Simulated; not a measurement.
Single-point calculation, with input and output: La₂BrClO₂

- system: La₂BrClO₂ (P4mm, 6 atoms in the cell)
- method: DFT, PBEsol, plane waves, PAW, no spin polarisation

The structure derives from a Materials Project entry. Figures and captions count atoms from 1; the log counts them from 0 in places.

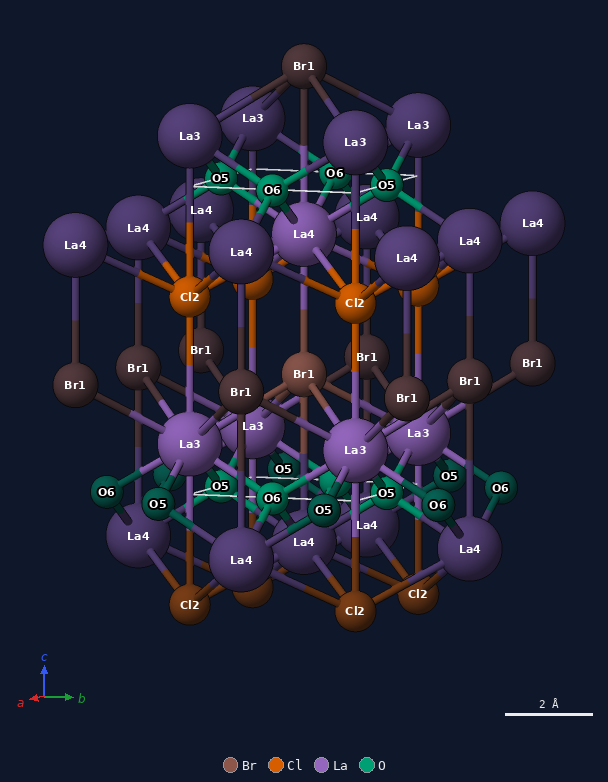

Figure 1. The input geometry (ball-and-stick view of the cell of the calculation, seen slightly off an axis; neighbours outside the cell are drawn fainter; atoms are numbered from 1 in the order of the input).

**Input**
```yaml
crystal:
  lattice:
    - [4.0858283107, 0.0, 0.0]
    - [0.0, 4.0858283107, 0.0]
    - [0.0, 0.0, 7.1393045987]
  atoms:
    - { symbol: Br, position: [0.5, 0.5, 0.3723082833] }
    - { symbol: Cl, position: [0.0, 0.0, 0.641821913] }
    - { symbol: La, position: [0.0, 0.0, 0.1639234112] }
    - { symbol: La, position: [0.5, 0.5, 0.8273223773] }
    - { symbol: O, position: [0.5, 0.0, 0.9973120076] }
    - { symbol: O, position: [0.0, 0.5, 0.9973120076] }
  symmetry: { detect: false }
basis:
  ecutwfc: "350 eV"
kpoints:
  mp_grid: { grid: [6, 6, 4] }
hamiltonian:
  xc: pbesol
scf:
  occupations: { method: gaussian, width: 0.02 }
output:
  forces: true
  eigenvalues: true
  stress: true
```

Run on 8 threads of Arm Neoverse V1, 24 GiB of memory available, shared host.

Run as:
```bash
dft run input.yaml --threads 8 --pin off --max-ram 14336MiB --backend cpu --events-out ev --progress --plain --runs-dir out
```

**Output**
```
Warning: basis.ecutwfc = 350 eV is below the records' recommended 420 eV, and the density's cutoff is lower with it unless basis.ecutrho_ratio is high enough to keep the records' density cutoff: compare with a run at a higher cutoff
Engine: dft, aarch64-unknown-linux-gnu
Pseudopotentials: kind: paw
Pseudopotential: Br, paw, valence charge 7, recommended cutoff 420 eV (normal), Br.paw
Pseudopotential: Cl, paw, valence charge 7, recommended cutoff 420 eV (normal), Cl.paw
Pseudopotential: La, paw, valence charge 11, recommended cutoff 420 eV (normal), La.paw
Pseudopotential: O, paw, valence charge 6, recommended cutoff 420 eV (normal), O.paw
Functional definition: PBEsol
  exchange = pbesol_x
  correlation = pbesol_c
Crystal: 6 atoms, lattice volume = 119.184 Å³
Basis set: ecut = 350 eV, 1765 PW (Γ), exchange–correlation on 50×50×90 points (8 copies of the dense FFT grid, shifted against one another)
Bands: 30, of which v1, the nominal top of the filled ones, is band 24 counted from 1 (23 counted from 0)
Symmetry: 1 space group operations
k-points: 76 of 144 (time reversal used)
Non-local potential: Br, projectors of the file, l = 0: 2, l = 1: 2, l = 2: 2
Non-local potential: Cl, projectors of the file, l = 0: 2, l = 1: 2, l = 2: 2
Non-local potential: La, projectors of the file, l = 0: 3, l = 1: 2, l = 2: 2, l = 3: 3
Non-local potential: O, projectors of the file, l = 0: 2, l = 1: 2, l = 2: 1
PAW form: soft (Blöchl's): semilocal exchange-correlation on the pseudo side does not see the compensation charge
PAW frozen core: Br, regenerated for the run's functional, and the local potential with it (the file was generated under x = pbe(κ = 0.804, μ = 0.2195149727645171), c = pbe(β = 0.06672455060314922))
PAW frozen core: Cl, regenerated for the run's functional, and the local potential with it (the file was generated under x = pbe(κ = 0.804, μ = 0.2195149727645171), c = pbe(β = 0.06672455060314922))
PAW frozen core: La, regenerated for the run's functional, and the local potential with it (the file was generated under x = pbe(κ = 0.804, μ = 0.2195149727645171), c = pbe(β = 0.06672455060314922))
PAW frozen core: O, regenerated for the run's functional, and the local potential with it (the file was generated under x = pbe(κ = 0.804, μ = 0.2195149727645171), c = pbe(β = 0.06672455060314922))
PAW one-centre angular grid: Br, 110 points (default); XC on 64 Gauss nodes
PAW one-centre angular grid: Cl, 110 points (default); XC on 64 Gauss nodes
PAW one-centre angular grid: La, 590 points (default); XC on 64 Gauss nodes
PAW one-centre angular grid: O, 110 points (default); XC on 64 Gauss nodes
Initial density: superposition of atomic densities (neutral atoms: chi_scale 0, normalization atom), corrected by the library's trained network
Initial wavefunctions: pseudopotential atomic-orbital guess
Functional: x = pbesol(κ = 0.804, μ = 0.12345679012345678), c = pbesol(β = 0.046)
SCF iter   1: F=—  HF=-17254.967370 eV  |F-HF|=—  |Δ(HF+E_count)|=         —  Δρ=1.32e-2  dr2=1.72e-1  ethr=1.77e-3  ⟨swp⟩=7.3  Hψ=11649  notcnv=0
preconditioner: auto → Resta (q_TF=auto, 2.345 Å⁻¹)  ε∞=4.6  [insulator: Δε(μ)=3.592 eV  Ē_g=11.898 eV  σ=0.020 eV  W_gap=1.00  n_scr=28 (ndim 8)  ℏωp=22.6 eV  f_vac=0.000  D(μ)=0.00/eV (n_scr^D=0)  ε∞_Penn≈4.6]
SCF iter   2: F=—  HF=-17254.933167 eV  |F-HF|=—  |Δ(HF+E_count)|=   3.42e-2  Δρ=4.91e-3  dr2=2.84e-2  ethr=3.59e-4  ⟨swp⟩=3.5  Hψ=5435  notcnv=0  defer=57
SCF iter   3: F=—  HF=-17254.928604 eV  |F-HF|=—  |Δ(HF+E_count)|=   4.56e-3  Δρ=1.54e-3  dr2=2.35e-3  ethr=5.91e-5  ⟨swp⟩=3.2  Hψ=3966  notcnv=0  defer=57
SCF iter   4: F=—  HF=-17254.928972 eV  |F-HF|=—  |Δ(HF+E_count)|=   3.68e-4  Δρ=3.76e-4  dr2=1.18e-4  ethr=4.89e-6  ⟨swp⟩=3.0  Hψ=4629  notcnv=0  defer=57
SCF iter   5: F=—  HF=-17254.929045 eV  |F-HF|=—  |Δ(HF+E_count)|=   7.30e-5  Δρ=6.88e-5  dr2=5.91e-6  ethr=2.46e-7  ⟨swp⟩=2.0  Hψ=3185  notcnv=0  defer=57
SCF iter   6: F=—  HF=-17254.929071 eV  |F-HF|=—  |Δ(HF+E_count)|=   2.59e-5  Δρ=1.42e-5  dr2=2.11e-7  ethr=1.23e-8  ⟨swp⟩=2.5  Hψ=4069  notcnv=0  defer=57
SCF iter   7: F=-17254.929071 eV  HF=-17254.929071 eV  |F-HF|=1.61e-8  |Δ(HF+E_count)|=   2.36e-7  Δρ=5.74e-6  dr2=3.85e-8  ethr=2.08e-10  ⟨swp⟩=10.6  Hψ=11518  notcnv=0
SCF 1 converged in 7 iterations: F = -17254.929071 eV  dr2 = 3.85e-8
  greatest PAW one-centre occupation: 0.973 electrons in one spin orbital (limit 2), on the La atom at site 3 (counted from 0), in its partial waves of l = 0
```

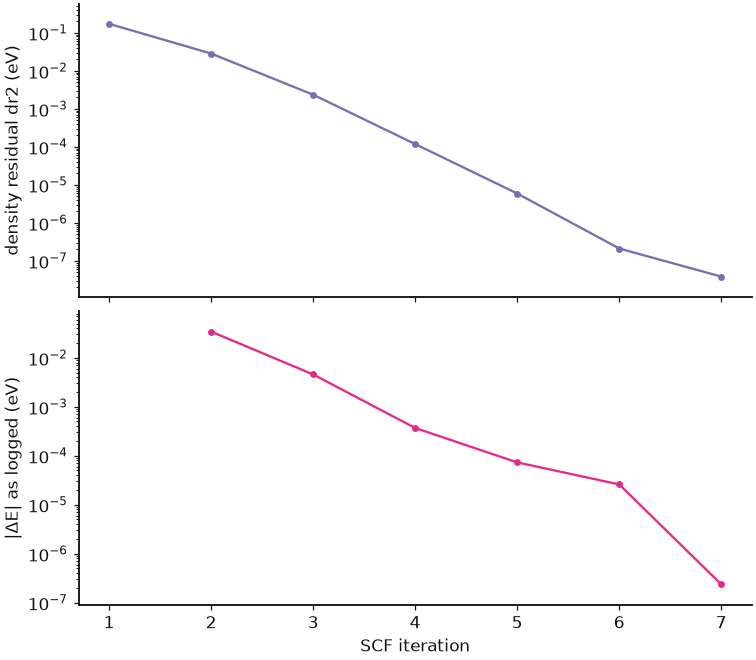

Figure 2. Convergence of the self-consistent field: density residual dr2 and size of the energy change against the SCF iteration. The residual falls at every step.

```
SCF converged after 7 iterations
Free energy (F): -17254.929071 eV
Harris-Foulkes:  -17254.929071 eV  (|F-HF|=1.61e-8)
Internal energy: -17254.929071 eV  (E = F + TS)
E sigma→0 (E₀):  -17254.929071 eV
Fermi energy:    9.737781 eV
--- Per-component energies (eV) ---
  E_band       = -59.045289
  E_kinetic    = 1034.030449
  E_local      = -2075.864942  (includes V_loc(G=0)·N_el)
  E_nonlocal   = 390.230731
  E_hartree    = 758.062424
  E_xc         = -793.925978
  E_vxc        = -711.980086  (∫ρ·V_xc dr)
  E_paw        = -13807.570465  (= ΣΔE_a)
  E_vpaw       = -211.593314  (= ΣTr[D̂ρ^β])
  E_aug_tail   = 0.006607  (compensation charges beyond the density's cutoff)
  E_ewald      = -2760.478194
  E_core_change = 0.580297  (= ΣΔE_core)
  E_smearing   = -0.000000  (= −TS)
  E_closure    = 0.000000  (closes the sum)
  Σ components = -17254.929071   (vs F -17254.929071, Δ=0.00e0)
--- Forces (eV/Å), atoms counted from 1 ---
  atom   1  Br     0.00000001     0.00000002    -0.00163413
  atom   2  Cl    -0.00000000     0.00000001     0.00117257
  atom   3  La     0.00000009    -0.00000006     0.00578773
  atom   4  La     0.00000014    -0.00000006    -0.00620412
  atom   5  O      0.00000002     0.00000001     0.00045476
  atom   6  O      0.00000005    -0.00000003     0.00045707
  max |Σ_I F_I| component: 3.39e-5 eV/Å
--- Stress (GPa, compression-positive) ---
        0.057082      -0.000000       0.000000
       -0.000000       0.057089       0.000000
        0.000000       0.000000       0.016514
  P = ⅓ Tr σ = 0.0436 GPa (0.436 kbar)
--- Band table (eV; the first three rows and the last of 76) ---
  k-point 0: bands = ["-22.0953", "-21.8643", "-9.1355", "-7.8214", "-6.1534", "-5.9880", "-5.9880", "-5.7803", "-5.4672", "-5.4672", "-5.0011", "-3.8192", "4.8842", "5.4690", "5.5097", "5.5153", "5.5153", "6.2556", "6.2556", "6.5608", "6.5609", "7.5364", "7.8622", "7.8622", "11.6133", "12.4538", "12.5562", "12.7647", "12.8220", "12.8220"]
  k-point 1: bands = ["-22.0945", "-21.8651", "-9.1288", "-7.8213", "-6.3805", "-5.9854", "-5.9854", "-5.5188", "-5.4706", "-5.4706", "-4.9350", "-3.9167", "4.4897", "5.5068", "5.5696", "5.5696", "5.9809", "6.0151", "6.0152", "6.8655", "6.8655", "7.2968", "7.7344", "7.7344", "11.7578", "12.3661", "12.5565", "12.6826", "12.8234", "12.8234"]
  k-point 2: bands = ["-22.0937", "-21.8659", "-9.1219", "-7.8213", "-6.5137", "-5.9828", "-5.9828", "-5.4738", "-5.4738", "-5.3695", "-4.8203", "-4.0446", "4.2606", "5.4985", "5.6900", "5.6900", "5.7996", "5.7997", "6.4886", "6.9042", "7.1809", "7.1809", "7.5092", "7.5092", "12.0196", "12.1634", "12.5569", "12.6867", "12.8428", "12.8428"]
  k-point 75: bands = ["-21.9068", "-21.8640", "-9.5710", "-9.5709", "-6.1043", "-6.0152", "-5.8464", "-5.8464", "-5.3303", "-5.2012", "-3.6982", "-3.6982", "4.7858", "4.8850", "4.9111", "4.9111", "6.6425", "6.6425", "6.7796", "6.8360", "7.0875", "7.2090", "7.2092", "7.2476", "12.6409", "12.6409", "12.7234", "12.7686", "12.7686", "12.8098"]
```

**Key numbers**

```json
{"quantity": "outcome", "value": "converged"}
{"quantity": "space group (tolerance 0.01 Å)", "value": "P4mm (99)"}
{"quantity": "electrons treated", "value": "48"}
{"quantity": "free energy", "value": "−17254.9291 eV"}
{"quantity": "Fermi energy", "value": "9.738 eV"}
{"quantity": "gap on the k-point mesh", "value": "3.75 eV"}
{"quantity": "pressure", "value": "0.04 GPa"}
{"quantity": "largest force (length of the vector)", "value": "0.006 eV/Å"}
{"quantity": "wall time", "value": "3.8 s (CPU time 28 s)"}
{"quantity": "peak memory", "value": "0.52 GiB"}
```

**Remarks**

Settings chosen away from the usual ones: crystal.symmetry set to {"detect": false}; basis.ecutwfc set to 350 eV (from 420). These settings are looser than, or depart from, a standard set-up, so the numbers are not reference values for this system. Warnings of the run: the cutoff is below the recommended one.
